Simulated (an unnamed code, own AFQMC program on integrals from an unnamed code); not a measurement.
**CuCl+ (quartet): AFQMC on the coupled-cluster ladder, def2-SVP**

Aim: compute CuCl+ (quartet) with auxiliary-field quantum Monte Carlo on the same integrals as coupled cluster, and set the energies side by side.

The runs use the unnamed code, Gaussian basis, and an in-house AFQMC program on its integrals; all values are calculated; def2-SVP, frozen cores.

To be run: PBE (unrestricted); CCSD(T) on UHF; CCSDT(Q) on UHF; r2SCAN (unrestricted); CCSD(T) on UHF; PBE0 (unrestricted); B3LYP (unrestricted); CCSD(T) on UHF; PBE (unrestricted); wB97M-V (unrestricted); B2PLYP (unrestricted); r2SCAN (unrestricted); PBE0 (unrestricted); B3LYP (unrestricted); wB97M-V (unrestricted); B2PLYP (unrestricted); Phaseless AFQMC, CISD trial on UHF.

1 further run of the same task is left out (it didn't finish).

## (1) The geometry

The geometry is a PBE0/def2-TZVP stationary point (not a proven minimum) of the parent state, kept for this charge and spin.

2 atoms, charge 1, spin multiplicity 4.

Atoms are counted from 1 here; the program's logs count them from 0.

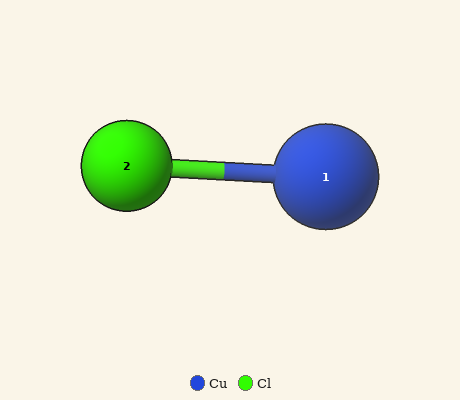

The structure; copper blue, chlorine green; atoms are numbered from 1 in the order of the file.

## (2) PBE (unrestricted)

in.yaml reads:

```yaml
crystal:
  periodic: [false, false, false]
  atoms:
    - {symbol: Cu, position_ang: [0.000000, 0.000000, 0.000000]}
    - {symbol: Cl, position_ang: [0.000000, 0.000000, 2.140600]}
basis:
  gaussian: {orbitals: def2-SVP}
total_charge: 1
magnetization: {spin_polarized: true, initial_magnetization: 3}
hamiltonian: {xc: {name: PBE}}
output: {orbitals: {seedname: orbitals}}
```

The run is started by

```
$ dft run in.yaml --threads 1 --pin off --events-out ev --progress --plain --max-ram 5632MiB --backend cpu
```

What it wrote:

```text
Functional definition: PBE
  name "PBE"
  cite "Perdew, Burke & Ernzerhof, Phys. Rev. Lett. 77, 3865 (1996) doi:10.1103/PhysRevLett.77.3865"
  parent pbe
  parameter kappa = 0.804
  parameter beta = 0.06672455060314922
  exchange = pbe_x(kappa = kappa, mu = beta*pi^2/3)
  correlation = pbe_c(beta = beta)
579 factors; their error is unknown
mean field evaluation 1: about -57104.1357 eV, gradient 7.6e1 eV
mean field evaluation 2: about -56266.6797 eV, gradient 2.3e2 eV
mean field evaluation 4: about -57126.6245 eV, gradient 1.6e1 eV
mean field evaluation 8: about -57127.8587 eV, gradient 9.9e0 eV
mean field evaluation 16: about -57128.1987 eV, gradient 3.5e-3 eV
mean field evaluation 32: about -57128.0160 eV, gradient 7.6e-1 eV
mean field evaluation 64: about -57128.0752 eV, gradient 1.3e-2 eV
mean field evaluation 96: about -57127.8165 eV, gradient 8.9e0 eV
mean field evaluation 128: about -57128.1987 eV, gradient 5.4e-6 eV
mean field -57128.19874950 eV, -2099.4225811601 hartree, gradient 5.4e-6 eV, S^2 3.751784; 8 other end points of the search recorded, 0 dependent functions left out
reference -57128.19882293 eV, -2099.4225838586 hartree; 24, 21 occupied and 25, 28 virtual orbitals, 579 factors
Total energy: -57128.19882293 eV, -2099.4225838586 hartree
```

Wall time 8.5 s (1 thread of AMD EPYC 7R13 (Zen 3), shared host); peak memory 1.6 GiB.

From the report: ⟨S²⟩ of the determinant 3.752 (pure quartet: 3.75).

## (3) CCSD(T) on UHF

in.yaml: that of step 2 with these lines changed.

```diff
@@ -9,3 +9,2 @@
 magnetization: {spin_polarized: true, initial_magnetization: 3}
-hamiltonian: {xc: {name: PBE}}
-output: {orbitals: {seedname: orbitals}}
+correlation: {method: ccsd_t, electrons: outside_noble_gas, hamiltonian_folder: ham}
```

The run is started by

```
$ dft run in.yaml --threads 1 --pin off --events-out ev --progress --plain --max-ram 16896MiB --backend cuda --devices 0, --max-vram 18GiB
```

What it wrote (excerpt; [...] marks lines left out):

```text
Functional definition: HF
  name "HF"
  cite "Fock, Z. Phys. 61, 126 (1930) doi:10.1007/BF01340294"
  parent pbe
[...]
506 factors; integrals over basis functions are off by at most 1.2e-3 eV
[...]
mean field -57081.76886067 eV, -2097.7163142169 hartree, gradient 1.8e-6 eV, S^2 3.757792; 24 other end points of the search recorded, 0 dependent functions left out
determinant -57081.76886067 eV, -2097.7163142169 hartree, with singles and doubles -57090.39573166 eV, -2098.0333458784 hartree
determinant -57081.53751884 eV, -2097.7078125616 hartree, with singles and doubles -57090.11891872 eV, -2098.0231731906 hartree
determinant -57081.45968328 eV, -2097.7049521576 hartree, with singles and doubles -57089.99493384 eV, -2098.0186168303 hartree
determinant -57081.45866116 eV, -2097.7049145953 hartree, with singles and doubles -57089.99342938 eV, -2098.0185615423 hartree
[...]
determinant -57081.53751884 eV, -2097.7078125616 hartree, with singles and doubles -57090.13266534 eV, -2098.0236783694 hartree
determinant -57081.45968328 eV, -2097.7049521576 hartree, with singles and doubles -57089.99505498 eV, -2098.0186212819 hartree
determinant -57081.45866116 eV, -2097.7049145953 hartree, with singles and doubles -57089.99337768 eV, -2098.0185596422 hartree
determinant -57081.37464486 eV, -2097.7018270531 hartree, with singles and doubles -57089.87313456 eV, -2098.0141407891 hartree
14 core orbitals not correlated: weight in the atoms' cores, before any rotation towards them, 1.000 or more for the frozen orbitals, at most 0.000 for the correlated occupied ones
reference -57081.76886067 eV, -2097.7163142169 hartree; 10, 7 occupied and 25, 28 virtual orbitals, 506 factors
second order -8.29288861 eV of doubles, -0.00000000 eV of singles
cycle   1  -8.63668934 eV  change   -2.9e-7 eV  update   4.2e-6
perturbative correction -0.23956414 eV, -0.0088038198 hartree
Total energy: -57090.64511414 eV, -2098.0425105157 hartree
```

It took 17 s on 1 × NVIDIA H100 80GB HBM3 with 1 thread of AMD EPYC 7R13 (Zen 3), shared host; peak host memory 1.6 GiB.

From the report: ⟨S²⟩ of the determinant 3.758 (pure quartet: 3.75); correlation -8.8763 eV; T1 0.022; largest double amplitude 0.06.

This run also writes the integrals to the folder ham.

## (4) CCSDT(Q) on UHF

in.yaml: that of step 3 with these lines changed.

```diff
@@ -9,2 +9,2 @@
 magnetization: {spin_polarized: true, initial_magnetization: 3}
-correlation: {method: ccsd_t, electrons: outside_noble_gas, hamiltonian_folder: ham}
+correlation: {method: ccsdt_q, electrons: outside_noble_gas}
```

Same command.

What it wrote (excerpt; [...] marks lines left out):

```text
Functional definition: HF
  name "HF"
  cite "Fock, Z. Phys. 61, 126 (1930) doi:10.1007/BF01340294"
  parent pbe
[...]
838 factors; integrals over basis functions are off by at most 2.4e-7 eV
[...]
mean field -57081.76910265 eV, -2097.7163231095 hartree, gradient 4.8e-7 eV, S^2 3.757792; 25 other end points of the search recorded, 0 dependent functions left out
determinant -57081.76910265 eV, -2097.7163231095 hartree, with singles and doubles -57090.39599460 eV, -2098.0333555414 hartree
determinant -57081.53774857 eV, -2097.7078210040 hartree, with singles and doubles -57090.11916744 eV, -2098.0231823307 hartree
determinant -57081.45991939 eV, -2097.7049608346 hartree, with singles and doubles -57089.99518888 eV, -2098.0186262029 hartree
determinant -57081.45889744 eV, -2097.7049232784 hartree, with singles and doubles -57089.99368449 eV, -2098.0185709174 hartree
[...]
determinant -57081.45991939 eV, -2097.7049608346 hartree, with singles and doubles -57089.99530954 eV, -2098.0186306370 hartree
determinant -57081.45889744 eV, -2097.7049232784 hartree, with singles and doubles -57089.99363265 eV, -2098.0185690124 hartree
determinant -57081.37487909 eV, -2097.7018356612 hartree, with singles and doubles -57089.87338503 eV, -2098.0141499937 hartree
14 core orbitals not correlated: weight in the atoms' cores, before any rotation towards them, 1.000 or more for the frozen orbitals, at most 0.000 for the correlated occupied ones
reference -57081.76910265 eV, -2097.7163231095 hartree; 10, 7 occupied and 25, 28 virtual orbitals, 838 factors
second order -8.29290884 eV of doubles, -0.00000000 eV of singles
cycle   1  -8.31232151 eV  change   -1.9e-2 eV  update   8.2e-2
[...]
cycle  44  -8.89184542 eV  change    6.7e-7 eV  update   1.4e-6
perturbative correction 0.00992255 eV, 0.0003646470 hartree
Total energy: -57090.65102551 eV, -2098.0427277545 hartree
```

Wall time 16 s (1 × NVIDIA H100 80GB HBM3 with 1 thread of AMD EPYC 7R13 (Zen 3), shared host); peak host memory 1.6 GiB.

From the report: ⟨S²⟩ of the determinant 3.758 (pure quartet: 3.75); correlation -8.8819 eV; T1 0.026; largest double amplitude 0.12.

## (5) r2SCAN (unrestricted)

in.yaml: that of step 4 with these lines changed.

```diff
@@ -9,2 +9,2 @@
 magnetization: {spin_polarized: true, initial_magnetization: 3}
-correlation: {method: ccsdt_q, electrons: outside_noble_gas}
+hamiltonian: {xc: {name: r2SCAN}}
```

The run is started by

```
$ dft run in.yaml --threads 1 --pin off --events-out ev --progress --plain --max-ram 5632MiB --backend cpu
```

What it wrote (excerpt; [...] marks lines left out):

```text
Functional definition: r2SCAN
  name "r2SCAN"
  cite "Furness, Kaplan, Ning, Perdew & Sun, J. Phys. Chem. Lett. 11, 8208 (2020) doi:10.1021/acs.jpclett.0c02405"
  cite "Furness, Kaplan, Ning, Perdew & Sun, J. Phys. Chem. Lett. 11, 9248 (2020) doi:10.1021/acs.jpclett.0c03077"
  parent r2scan
[...]
579 factors; their error is unknown
[...]
mean field -57138.96419616 eV, -2099.8182040280 hartree, gradient 6.2e-6 eV, S^2 3.754193; 14 other end points of the search recorded, 0 dependent functions left out
reference -57138.96424628 eV, -2099.8182058696 hartree; 24, 21 occupied and 25, 28 virtual orbitals, 579 factors
Total energy: -57138.96424628 eV, -2099.8182058696 hartree
```

It took 32 s on 1 thread of AMD EPYC 7R13 (Zen 3), shared host; peak memory 1.6 GiB.

From the report: ⟨S²⟩ of the determinant 3.754 (pure quartet: 3.75).

## (6) CCSD(T) on UHF

in.yaml: that of step 5 with these lines changed.

```diff
@@ -6,5 +6,5 @@
 basis:
-  gaussian: {orbitals: def2-SVP}
+  gaussian: {orbitals: def2-TZVPP}
 total_charge: 1
 magnetization: {spin_polarized: true, initial_magnetization: 3}
-hamiltonian: {xc: {name: r2SCAN}}
+correlation: {method: ccsd_t, electrons: outside_noble_gas}
```

The run is started by

```
$ dft run in.yaml --threads 1 --pin off --events-out ev --progress --plain --max-ram 16896MiB --backend cuda --devices 0, --max-vram 18GiB
```

What it wrote (excerpt; [...] marks lines left out):

```text
Functional definition: HF
  name "HF"
  cite "Fock, Z. Phys. 61, 126 (1930) doi:10.1007/BF01340294"
  parent pbe
[...]
701 factors; integrals over basis functions are off by at most 1.4e-3 eV
[...]
mean field -57092.59169411 eV, -2098.1140460101 hartree, gradient 1.5e-6 eV, S^2 3.762346; 23 other end points of the search recorded, 0 dependent functions left out
determinant -57092.59169411 eV, -2098.1140460101 hartree, with singles and doubles -57106.97148511 eV, -2098.6424935822 hartree
determinant -57092.35049195 eV, -2098.1051819942 hartree, with singles and doubles -57106.68649162 eV, -2098.6320202645 hartree
determinant -57092.23955777 eV, -2098.1011052380 hartree, with singles and doubles -57106.54527443 eV, -2098.6268306286 hartree
determinant -57092.23867794 eV, -2098.1010729050 hartree, with singles and doubles -57106.54601014 eV, -2098.6268576654 hartree
[...]
determinant -57092.35049195 eV, -2098.1051819942 hartree, with singles and doubles -57106.60486275 eV, -2098.6290204589 hartree
determinant -57092.23955777 eV, -2098.1011052380 hartree, with singles and doubles -57106.45053523 eV, -2098.6233490272 hartree
determinant -57092.23867794 eV, -2098.1010729050 hartree, with singles and doubles -57106.44906434 eV, -2098.6232949730 hartree
determinant -57092.18803497 eV, -2098.0992118100 hartree, with singles and doubles -57106.35218771 eV, -2098.6197348225 hartree
14 core orbitals not correlated: weight in the atoms' cores, before any rotation towards them, 1.000 or more for the frozen orbitals, at most 0.000 for the correlated occupied ones
reference -57092.59169411 eV, -2098.1140460101 hartree; 10, 7 occupied and 82, 85 virtual orbitals, 701 factors
second order -14.30629096 eV of doubles, -0.00000000 eV of singles
cycle   1  -14.29745513 eV  change    4.6e-7 eV  update   3.5e-6
perturbative correction -0.45458581 eV, -0.0167057206 hartree
Total energy: -57107.34373506 eV, -2098.6561735155 hartree
```

Run time: 15 s. Hardware: 1 × NVIDIA H100 80GB HBM3 with 1 thread of AMD EPYC 7R13 (Zen 3), shared host; peak host memory 1.6 GiB.

From the report: ⟨S²⟩ of the determinant 3.762 (pure quartet: 3.75); correlation -14.7520 eV; T1 0.024; largest double amplitude 0.04.

## (7) PBE0 (unrestricted)

in.yaml reads:

```yaml
crystal:
  periodic: [false, false, false]
  atoms:
    - {symbol: Cu, position_ang: [0.000000, 0.000000, 0.000000]}
    - {symbol: Cl, position_ang: [0.000000, 0.000000, 2.140600]}
basis:
  gaussian: {orbitals: def2-SVP}
total_charge: 1
magnetization: {spin_polarized: true, initial_magnetization: 3}
hamiltonian: {xc: {name: PBE0}}
output: {orbitals: {seedname: orbitals}}
```

The run is started by

```
$ dft run in.yaml --threads 1 --pin off --events-out ev --progress --plain --max-ram 5632MiB --backend cpu
```

What it wrote (excerpt; [...] marks lines left out):

```text
Functional definition: PBE0
  name "PBE0"
  cite "Adamo & Barone, J. Chem. Phys. 110, 6158 (1999) doi:10.1063/1.478522"
  cite "Perdew, Burke & Ernzerhof, Phys. Rev. Lett. 77, 3865 (1996) doi:10.1103/PhysRevLett.77.3865"
  parent pbe
[...]
506 factors; integrals over basis functions are off by at most 1.2e-3 eV
[...]
mean field -57129.38035280 eV, -2099.4660042804 hartree, gradient 1.5e-5 eV, S^2 3.753423; 6 other end points of the search recorded, 0 dependent functions left out
reference -57129.38040760 eV, -2099.4660062943 hartree; 24, 21 occupied and 25, 28 virtual orbitals, 506 factors
Total energy: -57129.38040760 eV, -2099.4660062943 hartree
```

Wall time 8 s (1 thread of AMD EPYC 7R13 (Zen 3), shared host); peak memory 1.6 GiB.

From the report: ⟨S²⟩ of the determinant 3.753 (pure quartet: 3.75).

## (8) B3LYP (unrestricted)

in.yaml: that of step 7 with these lines changed.

```diff
@@ -9,3 +9,2 @@
 magnetization: {spin_polarized: true, initial_magnetization: 3}
-hamiltonian: {xc: {name: PBE0}}
-output: {orbitals: {seedname: orbitals}}
+hamiltonian: {xc: {name: B3LYP}}
```

Same command.

What it wrote (excerpt; [...] marks lines left out):

```text
Functional definition: B3LYP
  name "B3LYP"
  cite "Stephens, Devlin, Chabalowski & Frisch, J. Phys. Chem. 98, 11623 (1994) doi:10.1021/j100096a001"
  cite "Becke, Phys. Rev. A 38, 3098 (1988) doi:10.1103/PhysRevA.38.3098"
  cite "Lee, Yang & Parr, Phys. Rev. B 37, 785 (1988) doi:10.1103/PhysRevB.37.785"
  cite "Vosko, Wilk & Nusair, Can. J. Phys. 58, 1200 (1980) doi:10.1139/p80-159"
[...]
506 factors; integrals over basis functions are off by at most 1.2e-3 eV
[...]
mean field -57141.70177539 eV, -2099.9188082090 hartree, gradient 5.1e-6 eV, S^2 3.752817; 6 other end points of the search recorded, 0 dependent functions left out
reference -57141.70201895 eV, -2099.9188171597 hartree; 24, 21 occupied and 25, 28 virtual orbitals, 506 factors
Total energy: -57141.70201895 eV, -2099.9188171597 hartree
```

It took 8.5 s on 1 thread of AMD EPYC 7R13 (Zen 3), shared host; peak memory 1.6 GiB.

From the report: ⟨S²⟩ of the determinant 3.753 (pure quartet: 3.75).

## (9) CCSD(T) on UHF

in.yaml: that of step 8 with these lines changed.

```diff
@@ -6,5 +6,5 @@
 basis:
-  gaussian: {orbitals: def2-SVP}
+  gaussian: {orbitals: "def2-QZVPP.json"}
 total_charge: 1
 magnetization: {spin_polarized: true, initial_magnetization: 3}
-hamiltonian: {xc: {name: B3LYP}}
+correlation: {method: ccsd_t, electrons: outside_noble_gas}
```

The run is started by

```
$ dft run in.yaml --threads 1 --pin off --events-out ev --progress --plain --max-ram 16896MiB --backend cuda --devices 0, --max-vram 18GiB
```

What it wrote (excerpt; [...] marks lines left out):

```text
Functional definition: HF
  name "HF"
  cite "Fock, Z. Phys. 61, 126 (1930) doi:10.1007/BF01340294"
  parent pbe
[...]
1109 factors; integrals over basis functions are off by at most 1.4e-3 eV
[...]
mean field -57094.14868774 eV, -2098.1712644704 hartree, gradient 1.9e-6 eV, S^2 3.762982; 23 other end points of the search recorded, 0 dependent functions left out
determinant -57094.14868774 eV, -2098.1712644704 hartree, with singles and doubles -57109.63583822 eV, -2098.7404067530 hartree
determinant -57093.90804338 eV, -2098.1624209535 hartree, with singles and doubles -57109.35700226 eV, -2098.7301597205 hartree
determinant -57093.79311739 eV, -2098.1581975012 hartree, with singles and doubles -57109.21980199 eV, -2098.7251177038 hartree
determinant -57093.79227449 eV, -2098.1581665250 hartree, with singles and doubles -57109.21652273 eV, -2098.7249971931 hartree
[...]
determinant -57093.90804338 eV, -2098.1624209535 hartree, with singles and doubles -57109.23780595 eV, -2098.7257793368 hartree
determinant -57093.79311739 eV, -2098.1581975012 hartree, with singles and doubles -57109.08202425 eV, -2098.7200544651 hartree
determinant -57093.79227449 eV, -2098.1581665250 hartree, with singles and doubles -57109.08053243 eV, -2098.7199996416 hartree
determinant -57093.74579837 eV, -2098.1564585594 hartree, with singles and doubles -57108.98261036 eV, -2098.7164010718 hartree
14 core orbitals not correlated: weight in the atoms' cores, before any rotation towards them, 1.000 or more for the frozen orbitals, at most 0.000 for the correlated occupied ones
reference -57094.14868774 eV, -2098.1712644704 hartree; 10, 7 occupied and 146, 149 virtual orbitals, 1109 factors
second order -15.46541947 eV of doubles, -0.00000000 eV of singles
cycle   1  -15.37235964 eV  change    1.6e-6 eV  update   3.8e-6
perturbative correction -0.56275423 eV, -0.0206808365 hartree
Total energy: -57110.08380161 eV, -2098.7568691040 hartree
```

Run time: 24 s. Hardware: 1 × NVIDIA H100 80GB HBM3 with 1 thread of AMD EPYC 7R13 (Zen 3), shared host; peak host memory 1.6 GiB.

From the report: ⟨S²⟩ of the determinant 3.763 (pure quartet: 3.75); correlation -15.9351 eV; T1 0.025; largest double amplitude 0.04.

## (10) PBE (unrestricted)

in.yaml reads:

```yaml
crystal:
  periodic: [false, false, false]
  atoms:
    - {symbol: Cu, position_ang: [0.000000, 0.000000, 0.000000]}
    - {symbol: Cl, position_ang: [0.000000, 0.000000, 2.140600]}
basis:
  gaussian: {orbitals: def2-TZVP}
total_charge: 1
magnetization: {spin_polarized: true, initial_magnetization: 3}
hamiltonian: {xc: {name: PBE}}
output: {orbitals: {seedname: orbitals}}
```

The run is started by

```
$ dft run in.yaml --threads 1 --pin off --events-out ev --progress --plain --max-ram 5632MiB --backend cpu
```

What it wrote (excerpt; [...] marks lines left out):

```text
Functional definition: PBE
  name "PBE"
  cite "Perdew, Burke & Ernzerhof, Phys. Rev. Lett. 77, 3865 (1996) doi:10.1103/PhysRevLett.77.3865"
  parent pbe
[...]
709 factors; their error is unknown
[...]
mean field -57139.41191243 eV, -2099.8346572972 hartree, gradient 2.4e-6 eV, S^2 3.752935; 10 other end points of the search recorded, 0 dependent functions left out
reference -57139.41195492 eV, -2099.8346588587 hartree; 24, 21 occupied and 58, 61 virtual orbitals, 709 factors
Total energy: -57139.41195492 eV, -2099.8346588587 hartree
```

Wall time 12 s (1 thread of AMD EPYC 7R13 (Zen 3), shared host); peak memory 1.6 GiB.

From the report: ⟨S²⟩ of the determinant 3.753 (pure quartet: 3.75).

## (11) wB97M-V (unrestricted)

in.yaml: that of step 10 with these lines changed.

```diff
@@ -6,6 +6,6 @@
 basis:
-  gaussian: {orbitals: def2-TZVP}
+  gaussian: {orbitals: def2-SVP}
 total_charge: 1
 magnetization: {spin_polarized: true, initial_magnetization: 3}
-hamiltonian: {xc: {name: PBE}}
+hamiltonian: {xc: {name: wB97M-V}}
 output: {orbitals: {seedname: orbitals}}
```

Same command.

What it wrote (excerpt; [...] marks lines left out):

```text
Functional definition: wB97M-V
  name "wB97M-V"
  cite "Mardirossian & Head-Gordon, J. Chem. Phys. 144, 214110 (2016) doi:10.1063/1.4952647"
  cite "Becke, J. Chem. Phys. 107, 8554 (1997) doi:10.1063/1.475007"
  cite "Vydrov & Van Voorhis, J. Chem. Phys. 133, 244103 (2010) doi:10.1063/1.3521275"
  # Of w^i u^j: cxij and so on, Table III.
[...]
  gx(w, u) = 1 - cx + cx01*u + cx10*w
  gss(w, u) = css00 + css04*u^4 + css10*w + css20*w^2 + css43*w^4*u^3
  gos(w, u) = cos00 + cos10*w + (cos20 + cos21*u)*w^2 + (cos60 + cos61*u)*w^6
[...]
      + integral(e_c_pw_mod_opposite_spin*gos(b97_w_opposite, b97_u_opposite)) + vv10(b, c)
506 factors; integrals over basis functions are off by at most 1.2e-3 eV
86 factors; integrals over basis functions are off by at most 1.2e-4 eV
[...]
mean field -57136.95286156 eV, -2099.7442888448 hartree, gradient 3.6e-6 eV, S^2 3.752844; 6 other end points of the search recorded, 0 dependent functions left out
reference -57136.95294086 eV, -2099.7442917590 hartree; 24, 21 occupied and 25, 28 virtual orbitals, 506 factors
Total energy: -57136.95294086 eV, -2099.7442917590 hartree
```

Run time: 29 s. Hardware: 1 thread of AMD EPYC 7R13 (Zen 3), shared host; peak memory 1.6 GiB.

From the report: ⟨S²⟩ of the determinant 3.753 (pure quartet: 3.75).

## (12) B2PLYP (unrestricted)

in.yaml: that of step 11 with these lines changed.

```diff
@@ -9,3 +9,3 @@
 magnetization: {spin_polarized: true, initial_magnetization: 3}
-hamiltonian: {xc: {name: wB97M-V}}
-output: {orbitals: {seedname: orbitals}}
+hamiltonian: {xc: {name: B2PLYP}}
+correlation: {electrons: outside_noble_gas}
```

Launched as before.

What it wrote (excerpt; [...] marks lines left out):

```text
Functional definition: B2PLYP
  name "B2PLYP"
  cite "Grimme, J. Chem. Phys. 124, 034108 (2006) doi:10.1063/1.2148954"
  cite "Becke, Phys. Rev. A 38, 3098 (1988) doi:10.1103/PhysRevA.38.3098"
  cite "Lee, Yang & Parr, Phys. Rev. B 37, 785 (1988) doi:10.1103/PhysRevB.37.785"
[...]
506 factors; integrals over basis functions are off by at most 1.2e-3 eV
[...]
mean field -57124.23041337 eV, -2099.2767474971 hartree, gradient 1.5e-6 eV, S^2 3.754649; 8 other end points of the search recorded, 0 dependent functions left out
14 core orbitals not correlated: weight in the atoms' cores, before any rotation towards them, 1.000 or more for the frozen orbitals, at most 0.000 for the correlated occupied ones
reference -57124.23056191 eV, -2099.2767529558 hartree; 10, 7 occupied and 25, 28 virtual orbitals, 506 factors
second order -10.15204482 eV of doubles, -0.00000000 eV of singles
Total energy: -57126.97161401 eV, -2099.3774847626 hartree
```

Wall time 11 s (1 thread of AMD EPYC 7R13 (Zen 3), shared host); peak memory 1.6 GiB.

From the report: ⟨S²⟩ of the determinant 3.755 (pure quartet: 3.75).

[end of part 1 of 2]
